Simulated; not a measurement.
## Ta₁₂TiH₁₂N₁₆Cl₄: geometry relaxation (part 1 of 6)

System: Ta₁₂TiH₁₂N₁₆Cl₄ (slab, 45 atoms in the cell).
Method: DFT PBE+D3(BJ), scalar-relativistic, plane waves, PAW, no spin polarisation.

The structure derives from an entry of the Crystallography Open Database. The input holds or restrains some coordinates. Forces given for the steps count only the free coordinates. It belongs to a series of runs on one base structure; here: 1 TiCl4 a cell, tilted, over a top H site.

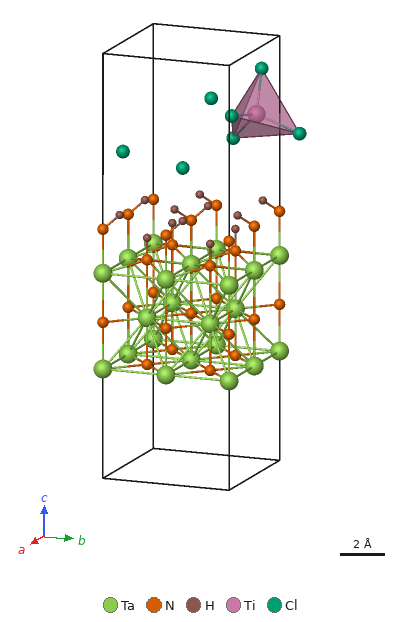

*The structure as given in the input (polyhedral view of the cell of the calculation, with the vacuum cut short, seen slightly off an axis; polyhedra are completed across the faces of the cell). An atom can appear more than once, as a periodic image.*

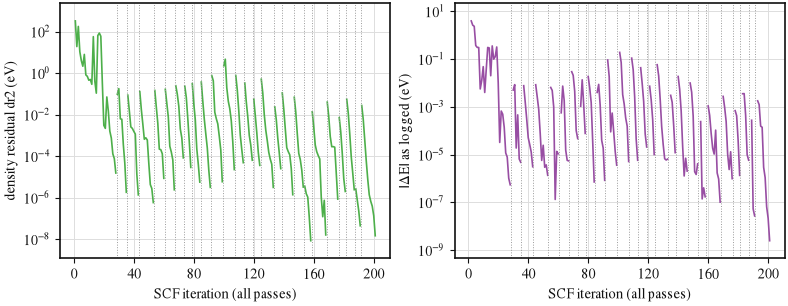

*Convergence of the self-consistent field: density residual dr2 and size of the energy change against the SCF iteration. The dotted lines part the SCF passes of the relaxation: geometry steps, rejected trials and re-solves on a re-selected basis.*

The 26 passes take 4 to 28 iterations each, 201 in all.

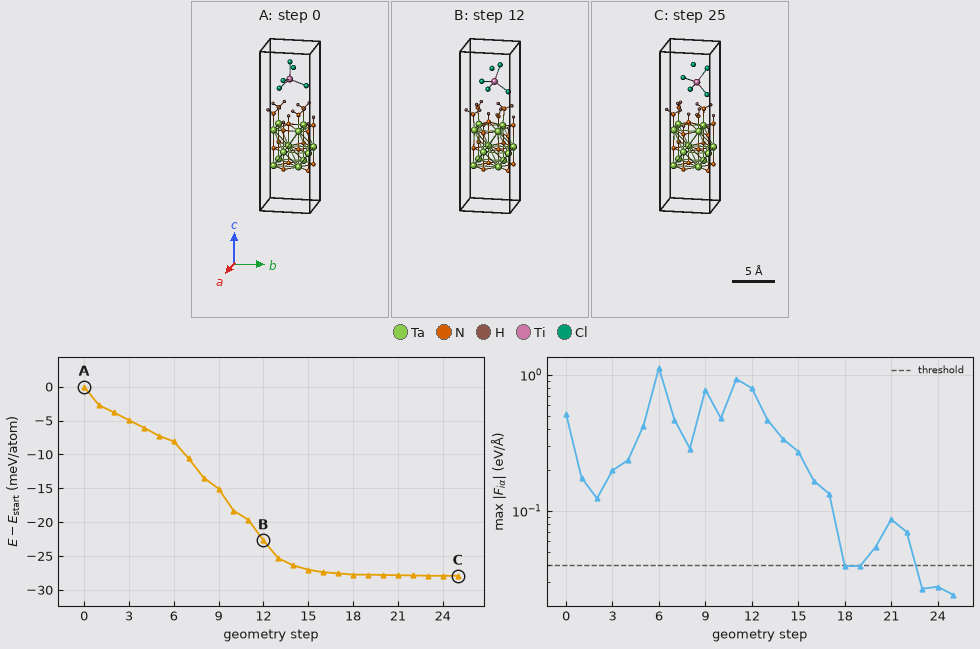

*Frames of the restrained relaxation (ball-and-stick view of the cell of the calculation, with the vacuum cut short (origin shifted), seen slightly off an axis) above the curves, on which the letters mark them (the first geometry is step 0 here and step 1 in the log).*

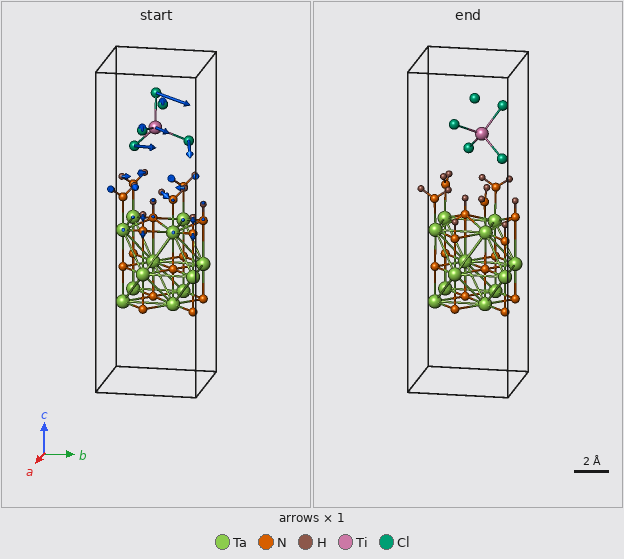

*Before (left) and after (right) the restrained relaxation, at one scale (ball-and-stick view of the cell of the calculation, with the vacuum cut short (origin shifted), seen slightly off an axis). The blue arrows give the displacements, at true length.*

Over 25 geometry steps the energy falls by 27.9 meV per atom. The largest force component goes from 0.52 to 0.024 eV/Å. The atom that moves furthest is Cl45 (2.25 Å). Largest moves by element: Cl 2.25 Å, Ti 0.96 Å, H 0.83 Å, N 0.48 Å, Ta 0.19 Å. The cell doesn't change. Among the contacts that change: Ta11–N23 2.726 → 2.242 Å, Ta12–N24 2.726 → 2.245 Å, Ta17–Ta19 3.101 → 3.446 Å, Ta10–N22 2.726 → 2.941 Å. Among the angles that change: Ta18–N24–Ta19 158.0° → 179.6°, Ta17–N23–Ta20 158.0° → 179.1°, Ta18–N22–Ta19 158.0° → 143.2°. (Atoms are counted from 1 in the order of the input.)

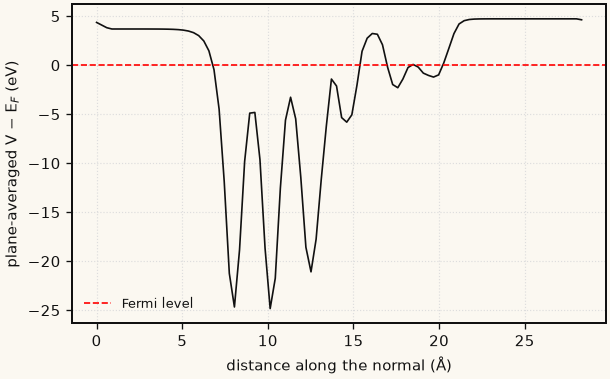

*Plane average of the electrostatic potential energy of an electron across the cell, from the Fermi level.*

The vacuum level lies 4.74 eV above the Fermi level on the upper side and 3.70 eV on the lower.

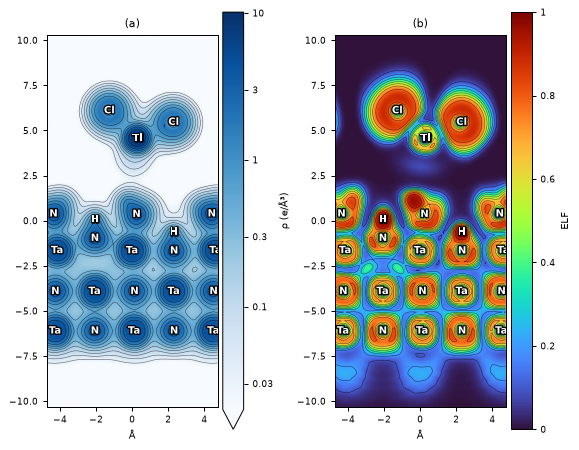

*(a) valence charge density (pseudo); (b) electron localisation function on the (110) plane of the calculation cell, a cut from vacuum to vacuum.*

The section cuts through Ta, N, H, Ti and Cl sites. Ta–N (2.04 Å): the density is about 0.87 e/Å³ at the midpoint; the ELF is about 0.30 at the midpoint (a polar contact without a shared pair, in a metal). Ti–Cl (2.19 Å): ρ at the midpoint is about 0.72 e/Å³; the ELF is about 0.45 at the midpoint. Ta–N (2.19 Å): the density is about 0.56 e/Å³ at the midpoint; the ELF is about 0.15 at the midpoint; no shared pair; the contact is polar. Ta–N (2.24 Å): ρ is about 0.47 e/Å³ halfway; the ELF peaks at about 0.80 in the valence shell of N, 0.6 Å from its nucleus, and drops to about 0.10 between the two atoms (no shared pair; the contact is polar). The density dies away to nearly zero in the vacuum. The strong features right at Ta and Ti lie inside the PAW spheres (semicore, d or f shells) and say nothing about bonding. The fields are those of the smooth PAW valence density.

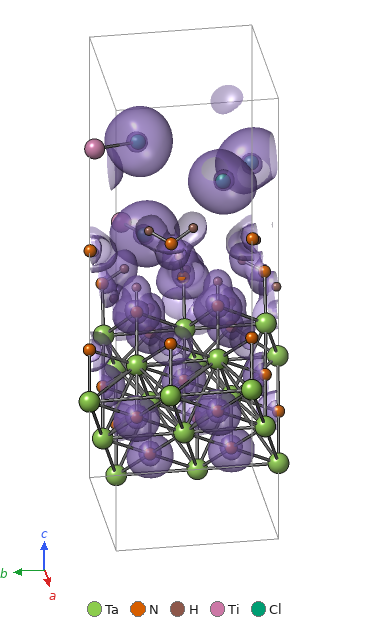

*Isosurface of the electron localisation function at 0.7 (purple), seen at an oblique angle. Core shells and regions of very low density are left out. Sticks mark near contacts.*

Ta–N (2.04 Å): the ELF is about 0.30 at the midpoint (a polar contact without a shared pair, in a metal).

These pictures come from the run below.

## Input file
```yaml
crystal:
  lattice:
    - [6.2014901219, 0.0, 0.0]
    - [0.0, 6.2014901219, 0.0]
    - [0.0, 0.0, 28.6180371166]
  atoms:
    - { symbol: Ta, position: [0.5, 0.5, 0.2795439801] }
    - { symbol: Ta, position: [0.5, 0.0, 0.2795439801] }
    - { symbol: Ta, position: [0.0, 0.5, 0.2795439801] }
    - { symbol: Ta, position: [0.0, 0.0, 0.2795439801] }
    - { symbol: "N", position: [0.25, 0.25, 0.2795439801] }
    - { symbol: "N", position: [0.25, 0.75, 0.2795439801] }
    - { symbol: "N", position: [0.75, 0.25, 0.2795439801] }
    - { symbol: "N", position: [0.75, 0.75, 0.2795439801] }
    - { symbol: Ta, position: [0.75, 0.75, 0.356158524] }
    - { symbol: Ta, position: [0.75, 0.25, 0.356158524] }
    - { symbol: Ta, position: [0.25, 0.75, 0.356158524] }
    - { symbol: Ta, position: [0.25, 0.25, 0.356158524] }
    - { symbol: "N", position: [0.5, 0.5, 0.356158524] }
    - { symbol: "N", position: [0.5, 0.0, 0.356158524] }
    - { symbol: "N", position: [0.0, 0.5, 0.356158524] }
    - { symbol: "N", position: [0.0, 0.0, 0.356158524] }
    - { symbol: Ta, position: [0.0, 0.0, 0.4365467945] }
    - { symbol: Ta, position: [0.0, 0.5, 0.4365467945] }
    - { symbol: Ta, position: [0.5, 0.0, 0.4365467945] }
    - { symbol: Ta, position: [0.5, 0.5, 0.4365467945] }
    - { symbol: "N", position: [0.75, 0.75, 0.4514233469] }
    - { symbol: "N", position: [0.75, 0.25, 0.4514233469] }
    - { symbol: "N", position: [0.25, 0.75, 0.4514233469] }
    - { symbol: "N", position: [0.25, 0.25, 0.4514233469] }
    - { symbol: "N", position: [0.0, 0.0, 0.5089616659] }
    - { symbol: "N", position: [0.0, 0.5, 0.5089616659] }
    - { symbol: "N", position: [0.5, 0.0, 0.5089616659] }
    - { symbol: "N", position: [0.5, 0.5, 0.5089616659] }
    - { symbol: H, position: [0.9051528583, 0.0947644328, 0.5295325546] }
    - { symbol: H, position: [0.9051528583, 0.5947644328, 0.5295325546] }
    - { symbol: H, position: [0.4051528583, 0.0947644328, 0.5295325546] }
    - { symbol: H, position: [0.4051528583, 0.5947644328, 0.5295325546] }
    - { symbol: H, position: [0.0948471417, 0.9052355672, 0.5295325546] }
    - { symbol: H, position: [0.0948471417, 0.4052355672, 0.5295325546] }
    - { symbol: H, position: [0.5948471417, 0.9052355672, 0.5295325546] }
    - { symbol: H, position: [0.5948471417, 0.4052355672, 0.5295325546] }
    - { symbol: H, position: [0.75, 0.75, 0.4873398079] }
    - { symbol: H, position: [0.75, 0.25, 0.4873398079] }
    - { symbol: H, position: [0.25, 0.75, 0.4873398079] }
    - { symbol: H, position: [0.25, 0.25, 0.4873398079] }
    - { symbol: Ti, position: [1.0284915811, 0.828937347, 0.666673337] }
    - { symbol: Cl, position: [0.9051528583, 0.5947644328, 0.6165406184] }
    - { symbol: Cl, position: [0.9868998529, 1.1535510758, 0.6388622053] }
    - { symbol: Cl, position: [1.3700095648, 0.768424272, 0.6790746068] }
    - { symbol: Cl, position: [0.8519040485, 0.7990096073, 0.7322194117] }
basis:
  ecutwfc: 420
kpoints:
  mp_grid: { grid: [3, 3, 1] }
hamiltonian:
  xc: pbe
  dispersion: d3bj
scf:
  occupations: { method: gaussian, width: 0.1 }
output:
  forces: true
  eigenvalues: true
  write_density: true
  write_potential: true
  elf: true
  volumetric_format: npy
relax:
  adjacent_minimum: "off"
  f_tol: 0.04
  max_steps: 100
  constraints: [{ sites: [0, 1, 2, 3, 4, 5, 6, 7, 8, 9, 10, 11, 12, 13, 14, 15] }]
efield:
  axis: 3
  dipole_correction: true
  ramp_width: 0.04
```

Run as:
```bash
dft run input.yaml --threads 8 --pin off --max-ram 20480MiB --backend cpu --events-out ev --progress --plain --runs-dir out
```

## Log
```
Engine: dft, aarch64-unknown-linux-gnu
Pseudopotentials: kind: paw
Pseudopotential: Ta, paw, valence charge 13, recommended cutoff 420 eV (normal), Ta.paw
Pseudopotential: N, paw, valence charge 5, recommended cutoff 420 eV (normal), N.paw
Pseudopotential: H, paw, valence charge 1, recommended cutoff 420 eV (normal), H.paw
Pseudopotential: Ti, paw, valence charge 12, recommended cutoff 420 eV (normal), Ti.paw
Pseudopotential: Cl, paw, valence charge 7, recommended cutoff 420 eV (normal), Cl.paw
Functional definition: PBE
  parameter kappa = 0.804
  parameter beta = 0.06672455060314922
  exchange = pbe_x(kappa = kappa, mu = beta*pi^2/3)
  correlation = pbe_c(beta = beta)
Crystal: 45 atoms, lattice volume = 1100.606 Å³
Basis set: ecut = 420 eV, 21539 PW (Γ), exchange–correlation on 90×90×384 points (8 copies of the dense FFT grid, shifted against one another)
Bands: 189, of which v1, the nominal top of the filled ones, is band 144 counted from 1 (143 counted from 0)
Symmetry: 1 space group operations
Space group: P1 (ITA 1), of the structure as read, at distance tolerance 1.0e-4 Å
k-points: 5 of 9 (time reversal used)
Non-local potential: Ta, projectors of the file, l = 0: 3, l = 1: 2, l = 2: 2, l = 3: 1
Non-local potential: N, projectors of the file, l = 0: 2, l = 1: 2, l = 2: 1
Non-local potential: H, projectors of the file, l = 0: 2, l = 1: 1
Non-local potential: Ti, projectors of the file, l = 0: 3, l = 1: 2, l = 2: 3, l = 3: 1
Non-local potential: Cl, projectors of the file, l = 0: 2, l = 1: 2, l = 2: 2
PAW form: soft (Blöchl's): semilocal exchange-correlation on the pseudo side does not see the compensation charge
PAW one-centre angular grid: Ta, 590 points (default); XC on 64 Gauss nodes
PAW one-centre angular grid: N, 110 points (default); XC on 64 Gauss nodes
PAW one-centre angular grid: H, 110 points (default); XC on 64 Gauss nodes
PAW one-centre angular grid: Ti, 590 points (default); XC on 64 Gauss nodes
PAW one-centre angular grid: Cl, 110 points (default); XC on 64 Gauss nodes
Initial density: superposition of atomic densities (neutral atoms: chi_scale 0, normalization atom), corrected by the library's trained network
Initial wavefunctions: pseudopotential atomic-orbital guess
Functional: x = pbe(κ = 0.804, μ = 0.2195149727645171), c = pbe(β = 0.06672455060314922)
```

The PBE+D3(BJ) relaxation behind this (45 atoms in its input) needed 9.6 min on 8 threads of Arm Neoverse V2, with a peak memory of 4.5 GiB. The host was shared, and the program was a development build.
